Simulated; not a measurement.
# MnRh: which magnetic order is lowest, part 2 of 2

Aim: find out whether MnRh carries moments, and which collinear order costs least.

Plane-wave spin-polarised DFT; first run at PBEsol; each input names its own settings.

So far, largest site moment (μB): step 2 (start 1: ferro +) 3.46; step 3 (run 2 (antiferro q=(1/2,1/2,1/2) +−)) 3.49.

### 4. Start 3: antiferro q=(0,0,1/2) +−

Level of this step: PBEsol; plane-wave spin-polarised DFT, collinear, PAW, self-consistent single point; PAW set soft_1.

The density is converged from the given moments; the state reached depends on that start.

The cell is doubled to 4 atoms to hold this order.

This run holds the same structure in another cell (a 6.088 → 3.044 Å, b 4.305 → 3.044 Å, c 4.305 → 6.088 Å, α 60.0 → 90.0°, β 45.0 → 90.0°, γ 45.0 → 90.0°).

File input.yaml:

```yaml
crystal:
  lattice:
    - [3.044, 0.0, 0.0]
    - [0.0, 3.044, 0.0]
    - [0.0, 0.0, 6.088]
  atoms:
    - { symbol: Mn, position: [0.0, 0.0, 0.0], spin: 3.5 }
    - { symbol: Mn, position: [0.0, 0.0, 0.5], spin: -3.5 }
    - { symbol: Rh, position: [0.5, 0.5, 0.25] }
    - { symbol: Rh, position: [0.5, 0.5, 0.75] }
magnetization:
  spin_polarized: true
kpoints:
  mp_grid: { grid: [14, 14, 7] }
hamiltonian:
  xc: pbesol
  pseudopotentials: { kind: paw, paw: { folder: soft_1 }, xc_functional: pbe }
scf:
  occupations: { method: fermi_dirac, width: 0.1 }
  lower_state_search: "off"
checkpoint:
  write: ground.run
  compress: false
  write_wavefunctions: false
  write_every: 100000
```

Run with:

```
dft run input.yaml --threads 4 --pin off --max-ram 8192MiB --backend cpu --events-out ev --progress --plain --runs-dir out
```

Numbers of over 12 decimals in the logs are rounded to 6 here.

What it wrote:

```text
[...]
Crystal: 4 atoms, lattice volume = 56.411 Å³
Basis set: ecut = 420 eV, 1069 PW (Γ)
Bands: 43, of which v1, the nominal top of the filled ones, is band 32 counted from 1 (31 counted from 0)
Symmetry: 16 space group operations
[...]
k-points: 144 of 1372
[...]
Starting moments: Σ|m| = 7 μB on 2 of 4 sites
[...]
Absolute magnetization: 7.5839 μB (∫|ρ↑−ρ↓|, with the PAW one-centre terms)
[...]
Per-site moments (μB) at R_I (Å): [(3.515974, 1.087425), (-3.515973, 1.087425), (6.6536223437414685e-6, 1.087425), (6.653622344033208e-6, 1.087425)]
Free energy (F): -20415.162574 eV
[...]
Internal energy: -20414.996649 eV  (E = F + TS)
E sigma→0 (E₀):  -20415.079611 eV
Entropy (-TS):   -0.165924 eV (-41.481 meV/atom)
Fermi energy:    18.100470 eV
[...]
[key lines of the parts left out:]
SCF converged after 12 iterations
Magnetization: 0.0000 μB (32.0000 up, 32.0000 down)
```

The job ended after 11 s (4 threads of Arm Neoverse V2, shared host; peak memory 0.7 GiB).

Site moment by atom:

| atom | site moment (μB) |
| --- | --- |
| Mn1 | 3.52 |
| Mn2 | -3.52 |
| Rh3 | 0.00 |
| Rh4 | 0.00 |

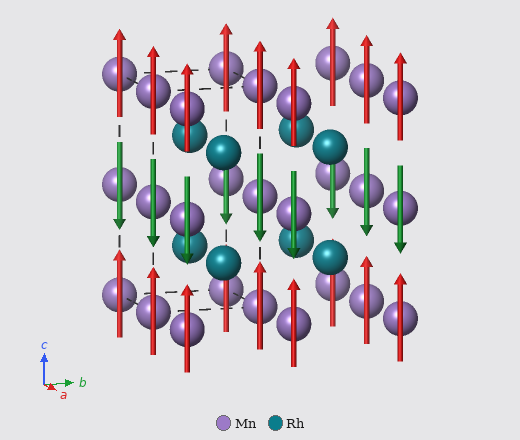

Site moment as arrows, the longest 3.52 μB. Up and down stand for the sign. Arrows give size and sign along the axis of quantisation, drawn up and down the page. The two directions have two colours. 2×2×1 cells are drawn. Some periodic images of atoms are drawn too.

The run ends antiferromagnetic, with moments up to 3.52 μB, 44.5 meV an atom above the first run in free energy.

### 5. Order 4, typed as antiferro q=(0,1/2,1/2) +−

The cell is doubled to 4 atoms to hold this order.

This run holds the same structure in another cell (b 3.044 → 6.088 Å, c 6.088 → 4.305 Å, α 90.0 → 45.0°).

input.yaml, the sections that differ from step 4:

```yaml
crystal:
  lattice:
    - [3.044, 0.0, 0.0]
    - [0.0, 6.088, 0.0]
    - [0.0, 3.044, 3.044]
  atoms:
    - { symbol: Mn, position: [0.0, 0.0, 0.0], spin: 3.5 }
    - { symbol: Mn, position: [0.0, 0.5, 0.0], spin: -3.5 }
    - { symbol: Rh, position: [0.5, 0.0, 0.5] }
    - { symbol: Rh, position: [0.5, 0.5, 0.5] }
kpoints:
  mp_grid: { grid: [14, 7, 14] }
# magnetization, hamiltonian, scf, checkpoint: as in step 4
```

What it wrote:

```text
[...]
Crystal: 4 atoms, lattice volume = 56.411 Å³
Basis set: ecut = 420 eV, 1067 PW (Γ)
Bands: 43, of which v1, the nominal top of the filled ones, is band 32 counted from 1 (31 counted from 0)
Symmetry: 16 space group operations
[...]
k-points: 160 of 1372
[...]
Starting moments: Σ|m| = 7 μB on 2 of 4 sites
[...]
Absolute magnetization: 7.6912 μB (∫|ρ↑−ρ↓|, with the PAW one-centre terms)
[...]
Per-site moments (μB) at R_I (Å): [(3.531788, 1.087425), (-3.531786, 1.087425), (-2.1982817546462805e-6, 1.087425), (-2.1982817544729047e-6, 1.087425)]
Free energy (F): -20415.346618 eV
[...]
Internal energy: -20415.212987 eV  (E = F + TS)
E sigma→0 (E₀):  -20415.279803 eV
Entropy (-TS):   -0.133631 eV (-33.408 meV/atom)
Fermi energy:    18.229739 eV
[...]
[key lines of the parts left out:]
SCF converged after 12 iterations
Magnetization: -0.0000 μB (32.0000 up, 32.0000 down)
```

The job ended after 12 s (4 threads; peak memory 0.75 GiB; 46 s of CPU time).

The run ends antiferromagnetic, with moments up to 3.53 μB, 1.53 meV an atom below the first run in free energy.

### 6. Energies of the orders

Lowest of the starts tried; no proof of the ground state. Ranking, by row:

```csv
typed order,final state,order kept,energy over the lowest (meV an atom),energy (meV a magnetic atom),largest moment (μB),net moment (μB a cell),atoms
"antiferro q=(0,1/2,1/2) +-",antiferromagnetic,yes,0,0,3.532,0,4
ferro +,ferromagnetic,yes,1.529,3.057,3.463,4.09,2
"antiferro q=(1/2,1/2,1/2) +-",antiferromagnetic,yes,31.86,63.73,3.49,0,4
"antiferro q=(0,0,1/2) +-",antiferromagnetic,yes,46.01,92.02,3.516,0,4
```

### 7. Against a Heisenberg model

Couplings from a run on the lowest state (constrained moments), the nearest shells, then any above a tenth of the largest J:

```
 pair  distance (Å)  mean J (meV)  range within the shell (meV)
Mn–Mn          3.04         -3.26                           3.8
Mn–Mn          4.30         0.864                          0.46
Mn–Mn          5.27          4.98                             0
Mn–Mn          6.09         -3.79                           2.6
Mn–Mn          6.81         0.172                          0.52
Mn–Mn          7.46         0.280                          0.50
Mn–Mn          8.61       -0.0470                         0.018
Mn–Mn          9.13         0.111                          0.77
```

With E = −Σ J e·e over ordered pairs, summed pair by pair out to 10.54 Å, the orders cost (meV a magnetic atom):

```
                 typed order  self-consistent  from the couplings
  antiferro q=(0,1/2,1/2) +-              0.0                 0.0
                     ferro +              3.1               -15.7
antiferro q=(1/2,1/2,1/2) +-             63.7                41.5
    antiferro q=(0,0,1/2) +-             92.0                92.2
```

### 8. Outcome

| Quantity | Value |
| --- | --- |
| lowest state found | antiferromagnetic (typed antiferro q=(0,1/2,1/2) +−) |
| largest site moment in that state | 3.53 μB |
| net moment a cell in that state | 0 μB |
| next state | ferromagnetic, 3.06 meV a magnetic atom higher |

In words: Of the runs that finished, the antiferromagnetic state from the start «antiferro q=(0,1/2,1/2) +−» lies lowest, with moments up to 3.53 μB, 3.1 meV a magnetic atom below the next, a ferromagnetic state. The moments on Mn change by no more than 2 % between the orders, so they keep their size. A coupling run on the lowest state with moments reads a negative rotation (-60 meV a cell at q = (-0.50, 0.00, 0.29) of its cell, a point of a coarse mesh), so another order, collinear or not, may lie lower; for orders in the ranking the self-consistent energies outweigh this reading. The couplings rank the orders otherwise than the self-consistent runs; why was not tested. The smearing matters: by the energies extrapolated to zero width, «ferro +» would come first. These are free energies at a smearing of 0.1 eV; extrapolated to zero width the step to the next state is -3.81 meV a magnetic atom.

**Limits.** Only free energies at a smearing of 0.1 eV are compared; with states at the Fermi level the differences shift at zero width. Only 4 distinct collinear end states were compared; further patterns, canted and longer-period orders are not in the ranking. The cell is a database entry; whether it is the phase that this substance takes at low temperature was not checked, so the results belong to this structure alone. The program's own search for lower states was off in the run that this rests on.

[Logs and program files are shortened in this print: banners, set-up blocks, solver, clock and traceback lines can be left out without a mark of their own.]

[Logs are printed without paths, hosts, clocks, repeated set-up lines and the standing remarks that a program may print on its own settings, such as how far it seeks lower states.]

[Hosts, paths, dates, database ids (printed as entryN), source tags and the programs' standing remarks are cut or masked in the printed files.]

[Where a cell is said to come from a database of computed structures, the database is the Materials Project.]
